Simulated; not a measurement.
# A Sn(100) slab cut from the Fd-3m phase: a line through an energy map, part 4 of 4

Aim: follow the energy of a Sn(100) slab cut from the Fd-3m phase (14 atoms in the cell) along one coordinate, height of Sn10 above its place in the flat dimer, with the other held at height of Sn9 above its place in the flat dimer = −0.771 Å.

DFT PBEsol, scalar-relativistic, plane waves, PAW. The steps go on from the part before.

**7. The run at (−0.771 Å, 0.249 Å)**

input.yaml

```yaml
crystal:
  lattice:
    - [9.2511606991, 0.0, 0.0]
    - [0.0, 4.6255803495, 0.0]
    - [0.0, 0.0, 20.4076949379]
  atoms:
    - { symbol: Sn, position: [0.5, 0.0, 0.2457963278] }
    - { symbol: Sn, position: [0.0, 0.0, 0.2457963278] }
    - { symbol: Sn, position: [0.75, 0.0, 0.3259322579] }
    - { symbol: Sn, position: [0.25, 0.0, 0.3259322579] }
    - { symbol: Sn, position: [0.7561659443, 0.5, 0.4033241837] }
    - { symbol: Sn, position: [0.2449689612, 0.5, 0.4003116289] }
    - { symbol: Sn, position: [-0.0063081188, 0.5, 0.4925850652] }
    - { symbol: Sn, position: [0.4990227197, 0.5, 0.4755149034] }
    - { symbol: Sn, position: [0.1618390485, 0.0, 0.5137577366] }
    - { symbol: Sn, position: [0.4553707648, 0.0, 0.5637388836] }
    - { symbol: H, position: [0.5092148627, 0.3035343313, 0.1962100729] }
    - { symbol: H, position: [0.5092148627, -0.3035343313, 0.1962100729] }
    - { symbol: H, position: [-0.0092148627, -0.3035343313, 0.1962100729] }
    - { symbol: H, position: [-0.0092148627, 0.3035343313, 0.1962100729] }
basis:
  ecutwfc: 420
kpoints:
  mp_grid: { grid: [3, 6, 1] }
hamiltonian:
  xc: pbesol
scf:
  occupations: { method: gaussian, width: 0.05 }
output:
  forces: true
  eigenvalues: true
relax:
  adjacent_minimum: "off"
  f_tol: 0.03
  max_steps: 30
  constraints: [{ sites: [0, 1, 2, 3, 10, 11, 12, 13] }, { sites: [8, 9], fix: z }]
efield:
  axis: 3
  dipole_correction: true
  ramp_width: 0.04
```

Launch:

```console
$ dft run input.yaml --threads 4 --pin off --max-ram 12288MiB --backend cpu --events-out ev --progress --plain --runs-dir out
```

The log of the run:

```text
Warning: RAYON_NUM_THREADS=4 ignored (pool sized by the plan → 4); use --threads N
Engine: dft, aarch64-unknown-linux-gnu
Pseudopotentials: kind: paw
Pseudopotential: Sn, paw, valence charge 14, recommended cutoff 420 eV (normal), Sn.paw
Pseudopotential: H, paw, valence charge 1, recommended cutoff 420 eV (normal), H.paw
Functional definition: PBEsol
  exchange = pbesol_x
  correlation = pbesol_c
Crystal: 14 atoms, lattice volume = 873.286 Å³
Basis set: ecut = 420 eV, 17101 PW (Γ), exchange–correlation on 128×64×288 points (8 copies of the dense FFT grid, shifted against one another)
Bands: 87, of which v1, the nominal top of the filled ones, is band 72 counted from 1 (71 counted from 0)
Symmetry: 2 space group operations
Space group: Pm (ITA 6), of the structure as read, at distance tolerance 9.6e-5 Å
k-points: 8 of 18 (time reversal used)
Non-local potential: Sn, projectors of the file, l = 0: 2, l = 1: 2, l = 2: 2, l = 3: 2
Non-local potential: H, projectors of the file, l = 0: 2, l = 1: 1
PAW form: soft (Blöchl's): semilocal exchange-correlation on the pseudo side does not see the compensation charge
PAW frozen core: Sn, regenerated for the run's functional, and the local potential with it (the file was generated under x = pbe(κ = 0.804, μ = 0.2195149727645171), c = pbe(β = 0.06672455060314922))
PAW one-centre angular grid: Sn, 590 points (default); XC on 64 Gauss nodes
PAW one-centre angular grid: H, 110 points (default); XC on 64 Gauss nodes
Initial density: superposition of atomic densities (neutral atoms: chi_scale 0, normalization atom), corrected by the library's trained network
Initial wavefunctions: pseudopotential atomic-orbital guess
Functional: x = pbesol(κ = 0.804, μ = 0.12345679012345678), c = pbesol(β = 0.046)
SCF iter   1: F=—  HF=-59556.532890 eV  |F-HF|=—  |Δ(HF+E_count)|=         —  Δρ=2.92e-3  dr2=3.32e-1  ethr=1.77e-3  p=0.028 e·Å  D=5.79e-3 V/Å  ΔV_dip=-0.12 eV  dr2_dipole=4.74e-2  V_vac-E_F(+/−)=4.46/4.58 eV  ⟨swp⟩=7.6  Hψ=2951  notcnv=0  defer=14
efield: sawtooth ramp at fractional position 0.8600 (placed from the atoms, in the widest stretch of the axis that holds none; the zero of the levels goes with the place), width 0.0400; the density the first Hamiltonian is built on has a dipole p = 0.028 e·Å; the dipole correction subtracts the counter field D = 5.79e-3 V/Å, which shifts the + side's vacuum level by -0.12 eV against the − side's; the planar-averaged density in the ramp window peaks in size at 6.7e-6 e/Å³
preconditioner: auto → Resta (q_TF=auto, 2.020 Å⁻¹)  ε∞=1.6  [insulator: Δε(μ)=0.330 eV  Ē_g=18.752 eV  σ=0.050 eV  W_gap=1.00  n_scr=130 (ndim 8)  ℏωp=15.1 eV  f_vac=0.552  D(μ)=0.00/eV (n_scr^D=0)  ε∞_Penn≈1.6  vacuum switching on, ρ_ref=2.6e-2 e/Å³]
SCF iter   2: F=—  HF=-59556.614698 eV  |F-HF|=—  |Δ(HF+E_count)|=   8.18e-2  Δρ=2.59e-3  dr2=1.17e0  ethr=2.31e-4  p=0.241 e·Å  D=5.00e-2 V/Å  ΔV_dip=-1.02 eV  dr2_dipole=5.96e-1  V_vac-E_F(+/−)=4.07/5.09 eV  ⟨swp⟩=3.6  Hψ=1554  notcnv=0  defer=72  recentre
SCF iter   3: F=—  HF=-59556.493689 eV  |F-HF|=—  |Δ(HF+E_count)|=   1.21e-1  Δρ=1.70e-3  dr2=1.52e-1  ethr=2.31e-4  p=0.009 e·Å  D=1.90e-3 V/Å  ΔV_dip=-0.04 eV  dr2_dipole=5.63e-2  V_vac-E_F(+/−)=4.43/4.47 eV  ⟨swp⟩=3.9  Hψ=843  notcnv=0  defer=72
SCF iter   4: F=—  HF=-59556.474086 eV  |F-HF|=—  |Δ(HF+E_count)|=   1.96e-2  Δρ=6.90e-4  dr2=5.28e-3  ethr=1.06e-4  p=0.062 e·Å  D=1.28e-2 V/Å  ΔV_dip=-0.26 eV  dr2_dipole=2.09e-4  V_vac-E_F(+/−)=4.30/4.56 eV  ⟨swp⟩=2.1  Hψ=860  notcnv=0  defer=69
SCF iter   5: F=—  HF=-59556.474486 eV  |F-HF|=—  |Δ(HF+E_count)|=   3.99e-4  Δρ=2.63e-4  dr2=7.49e-4  ethr=3.66e-6  p=0.055 e·Å  D=1.14e-2 V/Å  ΔV_dip=-0.23 eV  dr2_dipole=3.11e-5  V_vac-E_F(+/−)=4.29/4.52 eV  ⟨swp⟩=3.0  Hψ=1249  notcnv=0  defer=69
SCF iter   6: F=—  HF=-59556.474704 eV  |F-HF|=—  |Δ(HF+E_count)|=   2.19e-4  Δρ=9.36e-5  dr2=1.22e-4  ethr=5.20e-7  p=0.051 e·Å  D=1.05e-2 V/Å  ΔV_dip=-0.21 eV  dr2_dipole=8.36e-6  V_vac-E_F(+/−)=4.29/4.50 eV  ⟨swp⟩=2.8  Hψ=1108  notcnv=0  defer=69
SCF iter   7: F=—  HF=-59556.474768 eV  |F-HF|=—  |Δ(HF+E_count)|=   6.40e-5  Δρ=3.31e-5  dr2=2.77e-5  ethr=8.47e-8  p=0.051 e·Å  D=1.05e-2 V/Å  ΔV_dip=-0.21 eV  dr2_dipole=7.81e-8  V_vac-E_F(+/−)=4.29/4.50 eV  ⟨swp⟩=2.0  Hψ=746  notcnv=0  defer=69
SCF iter   8: F=-59556.474771 eV  HF=-59556.474770 eV  |F-HF|=5.07e-7  |Δ(HF+E_count)|=   2.12e-6  Δρ=1.50e-5  dr2=2.37e-6  ethr=1.56e-8  p=0.051 e·Å  D=1.05e-2 V/Å  ΔV_dip=-0.21 eV  dr2_dipole=6.39e-8  V_vac-E_F(+/−)=4.29/4.50 eV  ⟨swp⟩=15.9  Hψ=3498  notcnv=0
SCF 1 converged in 8 iterations: F = -59556.474771 eV  dr2 = 2.37e-6
relax step   1: F+E_penalty+E_count = -59556.47477100 eV  Δ(F+E_penalty+E_count) = +0.000e0 eV  max|allowed force component| = 9.063e-1 eV/Å  Δτ_max = 0.0000 Å  (8 SCF iters, dr2 threshold 2.25e-5 eV, accepted)
[... 12 lines left out ...]
relax step   2: F+E_penalty+E_count = -59556.55769971 eV  Δ(F+E_penalty+E_count) = -8.293e-2 eV  max|allowed force component| = 2.445e-1 eV/Å  Δτ_max = 0.1987 Å  (6 SCF iters, dr2 threshold 5.13e-5 eV, accepted)
[... 9 lines left out ...]
relax step   3: F+E_penalty+E_count = -59556.57043890 eV  Δ(F+E_penalty+E_count) = -1.274e-2 eV  max|allowed force component| = 3.364e-2 eV/Å  Δτ_max = 0.0502 Å  (6 SCF iters, dr2 threshold 3.74e-6 eV, accepted)
[... 10 lines left out ...]
relax step   4: F+E_penalty+E_count = -59556.57145270 eV  Δ(F+E_penalty+E_count) = -1.014e-3 eV  max|allowed force component| = 2.019e-2 eV/Å  Δτ_max = 0.0283 Å  (7 SCF iters, accepted)
SCF converged after 7 iterations
Free energy (F): -59556.571453 eV
Harris-Foulkes:  -59556.571453 eV  (|F-HF|=2.34e-9)
Internal energy: -59556.571453 eV  (E = F + TS)
E sigma→0 (E₀):  -59556.571453 eV
Fermi energy:    0.370145 eV
Dipole field:    D = 0.008506 V/Å  (p = 0.041050 e·Å, saw-weighted, corrected)
Work function:   Φ+ = 4.3142 eV   Φ− = 4.4879 eV
Levels:          The Fermi level and band energies are counted from a zero that moves with the ramp; work functions are not
--- Per-component energies (eV) ---
  E_band       = -2268.323892
  E_kinetic    = 1925.057797
  E_local      = -68177.276985  (includes V_loc(G=0)·N_el)
  E_nonlocal   = -296.759534
  E_hartree    = 34427.673767
  E_xc         = -3819.570492
  E_vxc        = -1005.361292  (∫ρ·V_xc dr)
  E_paw        = -40664.583714  (= ΣΔE_a)
  E_vpaw       = -3568.945631  (= ΣTr[D̂ρ^β])
  E_aug_tail   = -0.004369  (compensation charges beyond the density's cutoff)
  E_efield     = 0.000175  (sawtooth field / dipole correction)
  E_vefield    = -0.367476  (∫n·V_field dr)
  E_ewald      = 17046.043504
  E_core_change = 2.848398  (= ΣΔE_core)
  E_smearing   = -0.000000  (= −TS)
  E_closure    = -0.000000  (closes the sum)
  Σ components = -59556.571453   (vs F -59556.571453, Δ=0.00e0)
--- Forces (eV/Å), atoms counted from 1 ---
  atom   1  Sn     0.04924563     0.00000000     0.17321209
  atom   2  Sn    -0.11568021     0.00000000     0.14880095
  atom   3  Sn     0.14042917     0.00000000    -0.16217881
  atom   4  Sn    -0.11997974     0.00000000    -0.61701566
  atom   5  Sn     0.00923646     0.00000000     0.01272362
  atom   6  Sn    -0.00939702     0.00000000    -0.00245475
  atom   7  Sn     0.01449116     0.00000000    -0.00679115
  atom   8  Sn     0.00070844     0.00000000     0.01605977
  atom   9  Sn    -0.02018979     0.00000000     0.08753243
  atom  10  Sn    -0.00458885     0.00000000     0.34449093
  atom  11  H     -0.02518575    -0.01752815     0.00283337
  atom  12  H     -0.02518575     0.01752815     0.00283337
  atom  13  H      0.05300418     0.02579240    -0.00002697
  atom  14  H      0.05300418    -0.02579240    -0.00002697
  max |Σ_I F_I| component: 8.79e-5 eV/Å
--- Band table (eV; the first three rows and the last of 8) ---
  k-point 0: bands = ["-21.4138", "-21.3854", "-21.3661", "-21.3255", "-21.3081", "-21.1560", "-21.1557", "-21.1318", "-21.1232", "-21.0852", "-21.0695", "-21.0472", "-21.0242", "-21.0171", "-21.0020", "-20.9982", "-20.9964", "-20.9629", "-20.9424", "-20.9416", "-20.9132", "-20.8737", "-20.8720", "-20.8621", "-20.8343", "-20.8324", "-20.8259", "-20.8227", "-20.7886", "-20.7861", "-20.7620", "-20.7438", "-20.7279", "-20.7187", "-20.7174", "-20.7115", "-20.6994", "-20.6920", "-20.6762", "-20.6686", "-20.6442", "-20.6348", "-20.6208", "-20.6176", "-20.5781", "-20.5490", "-20.5445", "-20.5363", "-20.4761", "-20.4067", "-9.9984", "-9.0307", "-8.5324", "-8.0875", "-7.8763", "-7.4083", "-5.7968", "-5.1740", "-4.0266", "-3.5496", "-2.9468", "-2.2531", "-1.8356", "-1.7779", "-1.7048", "-1.5409", "-0.9360", "-0.7670", "-0.6992", "-0.2444", "-0.2320", "-0.1774", "0.5559", "0.9937", "1.1797", "1.4954", "1.6228", "2.0038", "2.6754", "2.8647", "3.2650", "3.3587", "3.5315", "3.7377", "3.7927", "4.3069", "4.5317"]
[... 3 lines left out ...]
--- Relaxed structure (4 steps of the walk, 4 accepted, 0 SCFs on fresh bases) ---
  F+E_penalty+E_count = -59556.57145270 eV   max|allowed force component| = 2.019e-2 eV/Å
  atoms:
    - { symbol: Sn, position: [0.49999999999999994, 0.0, 0.24579632780000002] }
    - { symbol: Sn, position: [0.0, 0.0, 0.24579632780000002] }
    - { symbol: Sn, position: [0.75, 0.0, 0.3259322579] }
    - { symbol: Sn, position: [0.24999999999999997, 0.0, 0.3259322579] }
    - { symbol: Sn, position: [0.7498874682093036, 0.49999999999999994, 0.40473765872247847] }
    - { symbol: Sn, position: [0.2553153517731612, 0.49999999999999994, 0.40226666429932756] }
    - { symbol: Sn, position: [-0.005433978185284966, 0.49999999999999994, 0.49079236262483034] }
    - { symbol: Sn, position: [0.500817531042857, 0.49999999999999994, 0.4848534336212033] }
    - { symbol: Sn, position: [0.16168044705261464, 0.0, 0.5137577366] }
    - { symbol: Sn, position: [0.44879038686992995, 0.0, 0.5637388836] }
    - { symbol: H, position: [0.5092148627, 0.3035343313, 0.1962100729] }
    - { symbol: H, position: [0.5092148627, -0.3035343313, 0.1962100729] }
    - { symbol: H, position: [-0.0092148627, -0.3035343313, 0.1962100729] }
    - { symbol: H, position: [-0.0092148627, 0.3035343313, 0.1962100729] }
```

It took 85 s on 4 threads of Arm Neoverse V1, shared host; peak memory 1.8 GiB.

Step by step:

| step | E - E(step 1) (eV/cell) | largest force component (eV/Å) |
| --- | --- | --- |
| 1 | 0.0000 | 0.9063 |
| 2 | -0.0829 | 0.2445 |
| 3 | -0.0957 | 0.0336 |
| 4 | -0.0967 | 0.0202 |

Step 1 is the start.

Read from this run: gap on the mesh 0.38 eV (a mesh can miss band crossings, so it may be none); dipole along +c 0.041 e·Å per cell.

**8. Point (−0.771 Å, 0.497 Å)**

Edit input.yaml of step 7 so:

```diff
@@ -10,8 +10,8 @@
     - { symbol: Sn, position: [0.25, 0.0, 0.3259322579] }
-    - { symbol: Sn, position: [0.7561659443, 0.5, 0.4033241837] }
-    - { symbol: Sn, position: [0.2449689612, 0.5, 0.4003116289] }
-    - { symbol: Sn, position: [-0.0063081188, 0.5, 0.4925850652] }
-    - { symbol: Sn, position: [0.4990227197, 0.5, 0.4755149034] }
-    - { symbol: Sn, position: [0.1618390485, 0.0, 0.5137577366] }
-    - { symbol: Sn, position: [0.4553707648, 0.0, 0.5637388836] }
+    - { symbol: Sn, position: [0.7498874682, 0.5, 0.4047376587] }
+    - { symbol: Sn, position: [0.2553153518, 0.5, 0.4022666643] }
+    - { symbol: Sn, position: [-0.0054339782, 0.5, 0.4907923626] }
+    - { symbol: Sn, position: [0.500817531, 0.5, 0.4848534336] }
+    - { symbol: Sn, position: [0.1616804471, 0.0, 0.5137577366] }
+    - { symbol: Sn, position: [0.4487903869, 0.0, 0.5758911625] }
     - { symbol: H, position: [0.5092148627, 0.3035343313, 0.1962100729] }
```

Launch:

```console
$ dft run input.yaml --threads 4 --pin off --max-ram 12288MiB --backend cpu --events-out ev --progress --plain --runs-dir out
```

The log of the run, shortened:

```text
[...]
relax step   4: F+E_penalty+E_count = -59556.60269395 eV  Δ(F+E_penalty+E_count) = -5.128e-7 eV  max|allowed force component| = 2.378e-2 eV/Å  Δτ_max = 0.0000 Å  (5 SCF iters, accepted)
SCF converged after 5 iterations
Free energy (F): -59556.602694 eV
[...]
E sigma→0 (E₀):  -59556.602694 eV
Fermi energy:    0.300423 eV
Dipole field:    D = 0.010264 V/Å  (p = 0.049533 e·Å, saw-weighted, corrected)
[...]
    - { symbol: Sn, position: [0.4989235511390973, 0.49999999999999994, 0.493356352632226] }
    - { symbol: Sn, position: [0.16132982973516358, 0.0, 0.5137577366] }
    - { symbol: Sn, position: [0.440456034581856, 0.0, 0.5758911625] }
    - { symbol: H, position: [0.5092148627, 0.3035343313, 0.1962100729] }
    - { symbol: H, position: [0.5092148627, -0.3035343313, 0.1962100729] }
    - { symbol: H, position: [-0.0092148627, -0.3035343313, 0.1962100729] }
    - { symbol: H, position: [-0.0092148627, 0.3035343313, 0.1962100729] }
```

Run time: 78 s. Hardware: 4 threads of Arm Neoverse V1, shared host; peak memory 1.8 GiB.

The relaxation lowered the energy by 0.085 eV over 4 steps; the largest move was 0.17 Å.

Read from this run: gap on the mesh 0.38 eV (a mesh can miss band crossings, so it may be none); dipole along +c 0.050 e·Å per cell.

**9. The run at (−0.771 Å, 0.746 Å)**

Edit input.yaml of step 8 so:

```diff
@@ -10,8 +10,8 @@
     - { symbol: Sn, position: [0.25, 0.0, 0.3259322579] }
-    - { symbol: Sn, position: [0.7498874682, 0.5, 0.4047376587] }
-    - { symbol: Sn, position: [0.2553153518, 0.5, 0.4022666643] }
-    - { symbol: Sn, position: [-0.0054339782, 0.5, 0.4907923626] }
-    - { symbol: Sn, position: [0.500817531, 0.5, 0.4848534336] }
-    - { symbol: Sn, position: [0.1616804471, 0.0, 0.5137577366] }
-    - { symbol: Sn, position: [0.4487903869, 0.0, 0.5758911625] }
+    - { symbol: Sn, position: [0.7431905338, 0.5, 0.4066355758] }
+    - { symbol: Sn, position: [0.2608839459, 0.5, 0.4040835258] }
+    - { symbol: Sn, position: [-0.0063307957, 0.5, 0.4900752867] }
+    - { symbol: Sn, position: [0.4989235511, 0.5, 0.4933563526] }
+    - { symbol: Sn, position: [0.1613298297, 0.0, 0.5137577366] }
+    - { symbol: Sn, position: [0.4404560346, 0.0, 0.5880924425] }
     - { symbol: H, position: [0.5092148627, 0.3035343313, 0.1962100729] }
```

Launch:

```console
$ dft run input.yaml --threads 4 --pin off --max-ram 12288MiB --backend cpu --events-out ev --progress --plain --runs-dir out
```

The log of the run, shortened:

```text
[...]
relax step   6: F+E_penalty+E_count = -59556.51592123 eV  Δ(F+E_penalty+E_count) = -8.897e-4 eV  max|allowed force component| = 5.365e-3 eV/Å  Δτ_max = 0.0356 Å  (7 SCF iters, accepted)
SCF converged after 7 iterations
Free energy (F): -59556.515921 eV
[...]
E sigma→0 (E₀):  -59556.515625 eV
Entropy (-TS):   -0.000592 eV (-0.042 meV/atom)
Fermi energy:    0.326541 eV
[...]
    - { symbol: Sn, position: [0.49769501305607455, 0.49999999999999994, 0.5018943481384393] }
    - { symbol: Sn, position: [0.16330773925571757, 0.0, 0.5137577366] }
    - { symbol: Sn, position: [0.43209807599917954, 0.0, 0.5880924425] }
    - { symbol: H, position: [0.5092148627, 0.3035343313, 0.1962100729] }
    - { symbol: H, position: [0.5092148627, -0.3035343313, 0.1962100729] }
    - { symbol: H, position: [-0.0092148627, -0.3035343313, 0.1962100729] }
    - { symbol: H, position: [-0.0092148627, 0.3035343313, 0.1962100729] }
```

Wall time 2.1 min (4 threads of Arm Neoverse V1, shared host); peak memory 1.9 GiB.

Over 6 steps the energy fell by 0.065 eV, and no atom moved more than 0.17 Å.

This gives gap on the mesh 0.15 eV (a mesh can miss band crossings, so it may be none); dipole along +c 0.062 e·Å per cell.

**10. The line in numbers**

The summary covers parts 1 to 4.

| height of Sn10 above its place in the flat dimer (Å) | step | energy (eV) | slope (eV per Å) | band gap on the k-mesh (eV) | dipole moment (e·Å) |
| --- | --- | --- | --- | --- | --- |
| −0.771 | 3 | 0.91 | −0.86 | 0.00 | 0.110 |
| −0.522 | 4 | 0.68 | −1.05 | 0.00 | 0.084 |
| −0.261 | 5 | 0.41 | −1.01 | 0.03 | 0.048 |
| 0.000 | 6 | 0.17 | −0.75 | 0.23 | 0.036 |
| 0.249 | 7 | 0.031 | −0.34 | 0.38 | 0.041 |
| 0.497 | 8 | 0.00 | 0.13 | 0.38 | 0.050 |
| 0.746 | 9 | 0.09 | 0.60 | 0.15 | 0.062 |

Energies count from the lowest point of the line. Slopes come from the forces (and the stress, where the cell changes), not from differences of energies.

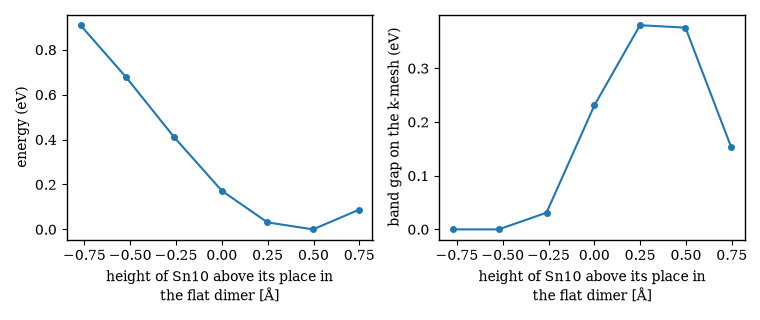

Energy and band gap on the k-mesh along the line.

In words: Along the line the energy is lowest at 0.497 Å. Energies and slopes round the minimum, fitted together, put the minimum at 0.4341 Å, with a curvature of about 2.2 eV per Å². The highest point computed, at −0.771 Å, lies 0.91 eV above the lowest. The gap on the mesh reads zero on part of the line; semilocal functionals close small gaps early. This is one cut through a surface in two coordinates; the map's lowest point lies off it. The gap on the mesh closes on part of the grid.
